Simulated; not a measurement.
# WC: single-point calculation

The run: single-point calculation of WC (Amm2, 2 atoms in the cell). Method and program: DFT PBEsol, scalar-relativistic, plane waves, PAW, no spin polarisation.

The structure derives from an entry of the Crystallography Open Database. It belongs to a series of runs on one base structure; here: mode 5 (621.9 1/cm) frozen in, largest displacement -0.150 A. Figures and captions count atoms from 1; the log counts them from 0 in places.

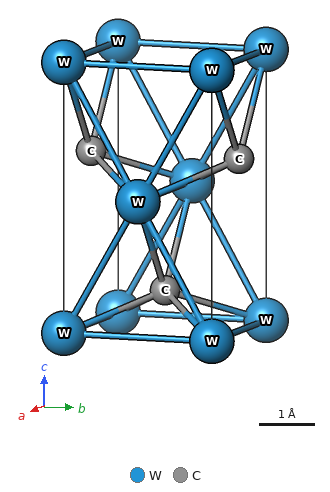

Figure 1. The structure (ball-and-stick view of the cell 2 times as large as that of the calculation, set on its symmetry axes, seen slightly off an axis). An atom can appear more than once, as a periodic image. Near neighbours in the periodic cell (some may lie outside the picture): W has 6 C at 2.13 to 2.32 Å and 8 W at 2.83 to 2.90 Å; C has 6 W at 2.13 to 2.32 Å.

Results in brief:

```csv
quantity,value
outcome,converged
space group (tolerance 0.01 Å),Amm2 (38)
electrons treated,18
free energy,−10503.5435 eV
Fermi energy,20.734 eV
gap on the k-point mesh,none (metallic)
pressure,3.67 GPa
largest force (length of the vector),2.244 eV/Å
hardware,"2 threads of Intel Xeon @ 2.50GHz (Skylake/Cascade Lake), 32 GiB of memory available, shared host"
wall time,43 s (CPU time 84 s)
peak memory,0.92 GiB
```

Spin–orbit coupling is left out, which matters for W.

Input:
```yaml
crystal:
  lattice:
    - [2.898413667, 0.0, 0.0]
    - [-1.4492068335, 2.5100998663, 0.0]
    - [0.0, 0.0, 2.8276119036]
  atoms:
    - { symbol: W, position: [0.0019521331, 0.0039042661, 0.0] }
    - { symbol: C, position: [0.6367873774, 0.2735747548, 0.5] }
basis:
  ecutwfc: 420
kpoints:
  mp_grid: { grid: [24, 24, 22] }
hamiltonian:
  xc: pbesol
scf:
  occupations: { method: gaussian, width: 0.15 }
output:
  forces: true
  stress: true
  eigenvalues: true
  write_density: true
  write_potential: true
  elf: true
  volumetric_format: npy
```

Launched with:
```bash
dft run input.yaml --threads 2 --pin off --max-ram 5120MiB --backend cpu --events-out ev --progress --plain --runs-dir out
```

Log:
```
Engine: dft, x86_64-unknown-linux-gnu
Pseudopotentials: kind: paw
Pseudopotential: W, paw, valence charge 14, recommended cutoff 420 eV (normal), W.paw
Pseudopotential: C, paw, valence charge 4, recommended cutoff 420 eV (normal), C.paw
Functional definition: PBEsol
  exchange = pbesol_x
  correlation = pbesol_c
Crystal: 2 atoms, lattice volume = 20.572 Å³
Basis set: ecut = 420 eV, 405 PW (Γ), exchange–correlation on 40×40×40 points (8 copies of the dense FFT grid, shifted against one another)
Bands: 13, of which v1, the nominal top of the filled ones, is band 9 counted from 1 (8 counted from 0)
Symmetry: 4 space group operations
Space group: Amm2 (ITA 38), of the structure as read, at distance tolerance 2.7e-5 Å
k-points: 1884 of 12672 (time reversal used)
Non-local potential: W, projectors of the file, l = 0: 3, l = 1: 2, l = 2: 2, l = 3: 1
Non-local potential: C, projectors of the file, l = 0: 2, l = 1: 2, l = 2: 1
PAW form: soft (Blöchl's): semilocal exchange-correlation on the pseudo side does not see the compensation charge
PAW frozen core: W, regenerated for the run's functional, and the local potential with it (the file was generated under x = pbe(κ = 0.804, μ = 0.2195149727645171), c = pbe(β = 0.06672455060314922))
PAW frozen core: C, regenerated for the run's functional, and the local potential with it (the file was generated under x = pbe(κ = 0.804, μ = 0.2195149727645171), c = pbe(β = 0.06672455060314922))
PAW one-centre angular grid: W, 590 points (default); XC on 64 Gauss nodes
PAW one-centre angular grid: C, 110 points (default); XC on 64 Gauss nodes
Initial density: superposition of atomic densities (neutral atoms: chi_scale 0, normalization atom), corrected by the library's trained network
Initial wavefunctions: pseudopotential atomic-orbital guess
Functional: x = pbesol(κ = 0.804, μ = 0.12345679012345678), c = pbesol(β = 0.046)
SCF iter   1: F=—  HF=-10503.546563 eV  |F-HF|=—  |Δ(HF+E_count)|=         —  Δρ=1.15e-2  dr2=2.23e-2  ethr=1.77e-3  ⟨swp⟩=5.1  Hψ=118306  notcnv=0
preconditioner: auto → none  [metal: Δε(μ)=0.001 eV  Ē_g=10.164 eV  σ=0.150 eV  W_gap=0.00  n_scr=8 (ndim 8)  ℏωp=25.9 eV  f_vac=0.000  D(μ)=0.29/eV (n_scr^D=0)  sad-step TF]
SCF iter   2: F=—  HF=-10503.545281 eV  |F-HF|=—  |Δ(HF+E_count)|=   1.28e-3  Δρ=7.29e-3  dr2=1.04e-2  ethr=1.24e-4  ⟨swp⟩=1.0  Hψ=39564  notcnv=0
SCF iter   3: F=—  HF=-10503.543497 eV  |F-HF|=—  |Δ(HF+E_count)|=   1.78e-3  Δρ=8.23e-4  dr2=8.31e-5  ethr=5.79e-5  ⟨swp⟩=2.2  Hψ=32158  notcnv=0
SCF iter   4: F=—  HF=-10503.543456 eV  |F-HF|=—  |Δ(HF+E_count)|=   4.11e-5  Δρ=2.29e-4  dr2=4.38e-6  ethr=4.62e-7  ⟨swp⟩=2.2  Hψ=39251  notcnv=0
SCF iter   5: F=—  HF=-10503.543457 eV  |F-HF|=—  |Δ(HF+E_count)|=   6.93e-7  Δρ=4.51e-5  dr2=2.36e-7  ethr=2.43e-8  ⟨swp⟩=2.0  Hψ=34189  notcnv=0
SCF iter   6: F=-10503.543457 eV  HF=-10503.543457 eV  |F-HF|=1.00e-8  |Δ(HF+E_count)|=   1.80e-8  Δρ=9.27e-6  dr2=1.48e-8  ethr=5.56e-10  ⟨swp⟩=9.8  Hψ=166616  notcnv=0
SCF 1 converged in 6 iterations: F = -10503.543457 eV  dr2 = 1.48e-8
  greatest PAW one-centre occupation: 1.000 electrons in one spin orbital (limit 2), on the W atom at site 0 (counted from 0), in its partial waves of l = 0
SCF converged after 6 iterations
Free energy (F): -10503.543457 eV
Harris-Foulkes:  -10503.543457 eV  (|F-HF|=1.00e-8)
Internal energy: -10503.540496 eV  (E = F + TS)
E sigma→0 (E₀):  -10503.541977 eV
Entropy (-TS):   -0.002961 eV (-1.481 meV/atom)
Fermi energy:    20.734087 eV
--- Per-component energies (eV) ---
  E_band       = -57.071623
  E_kinetic    = 542.825115
  E_local      = -663.787631  (includes V_loc(G=0)·N_el)
  E_nonlocal   = 28.392386
  E_hartree    = 234.663198
  E_xc         = -314.781296
  E_vxc        = -300.369162  (∫ρ·V_xc dr)
  E_paw        = -8530.961275  (= ΣΔE_a)
  E_vpaw       = -133.455888  (= ΣTr[D̂ρ^β])
  E_aug_tail   = -0.000057  (compensation charges beyond the density's cutoff)
  E_ewald      = -1800.133829
  E_core_change = 0.242893  (= ΣΔE_core)
  E_smearing   = -0.002961  (= −TS)
  E_closure    = 0.000000  (closes the sum)
  Σ components = -10503.543457   (vs F -10503.543457, Δ=0.00e0)
--- Forces (eV/Å), atoms counted from 1 ---
  atom   1  W     -0.00000000    -2.24370099     0.00000000
  atom   2  C      0.00000000     2.24365578     0.00000000
  max |Σ_I F_I| component: 4.52e-5 eV/Å
--- Stress (GPa, compression-positive) ---
        9.186745       0.000000      -0.000000
        0.000000      -3.841892       0.000000
       -0.000000       0.000000       5.674262
  P = ⅓ Tr σ = 3.6730 GPa (36.730 kbar)
--- Band table (eV; the first three rows and the last of 1884) ---
  k-point 0: bands = ["-53.1965", "-17.2320", "-17.1161", "-17.1040", "6.1437", "16.1535", "17.2347", "17.5365", "20.6662", "23.6984", "24.1777", "25.3642", "25.8439"]
  k-point 1: bands = ["-53.1956", "-17.2488", "-17.1146", "-17.1027", "6.1959", "16.1406", "17.2549", "17.5508", "20.6552", "23.3689", "24.0434", "25.6834", "25.8718"]
  k-point 2: bands = ["-53.1930", "-17.2974", "-17.1100", "-17.0988", "6.3504", "16.0841", "17.3174", "17.5916", "20.6489", "22.7340", "23.6947", "25.9179", "26.2768"]
  k-point 1883: bands = ["-53.0925", "-17.8305", "-17.7066", "-17.3740", "9.2766", "14.6344", "15.1213", "18.6989", "19.4067", "25.4235", "25.8532", "26.7548", "30.0549"]
```

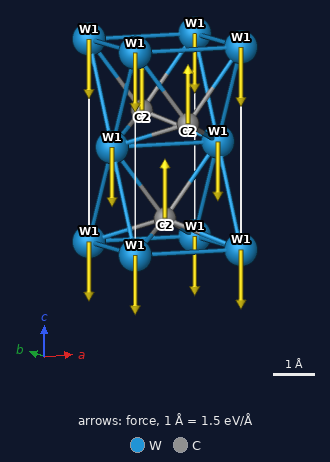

Figure 2. Forces on the atoms as yellow arrows (ball-and-stick view of the cell 2 times as large as that of the calculation, set on its symmetry axes, seen slightly off an axis; atoms are numbered from 1 in the order of the input). The largest act on W1 (2.24 eV/Å); C2 (2.24 eV/Å). The geometry is not a stationary point of this energy.

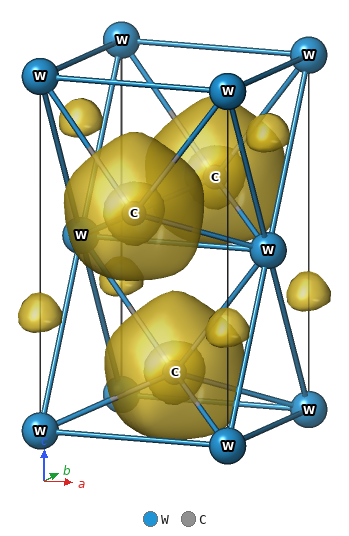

Figure 3. Isosurface of the ELF at 0.55 (yellow), seen slightly off an axis. Only the valence region is drawn (cores and ρ < 0.01 e/Å³ removed). Sticks mark near contacts. The outline is the cell set on symmetry axes. Profiles from the grid: W–C (2.13 Å): the ELF is about 0.30 at the midpoint. W–W (2.83 Å): the ELF is about 0.30 at the midpoint (no shared electron pair). The fields are those of the smooth PAW valence density.

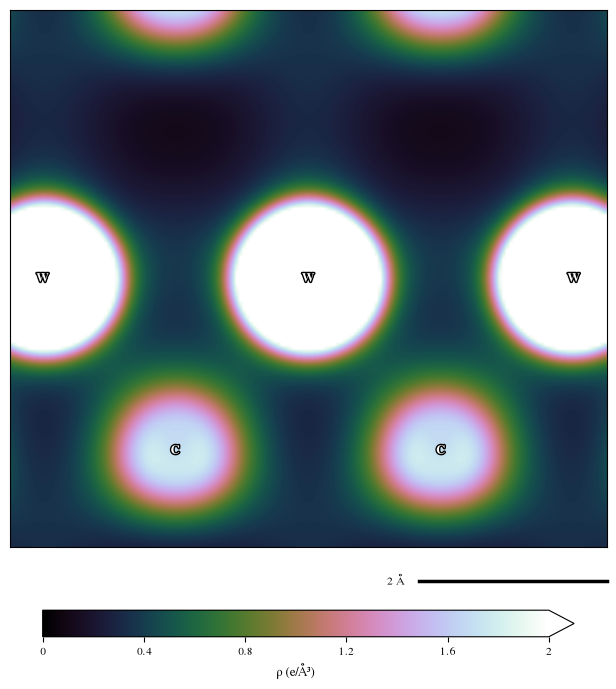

Figure 4. Valence electron density on the (010) plane of the conventional cell. Atoms in the plane: W and C. W–W (2.83 Å): the density is about 0.38 e/Å³ at the midpoint. W–C (2.32 Å): the density is about 0.53 e/Å³ at the midpoint. Away from the nuclei the density in this plane falls to 0.11 e/Å³ at its lowest.
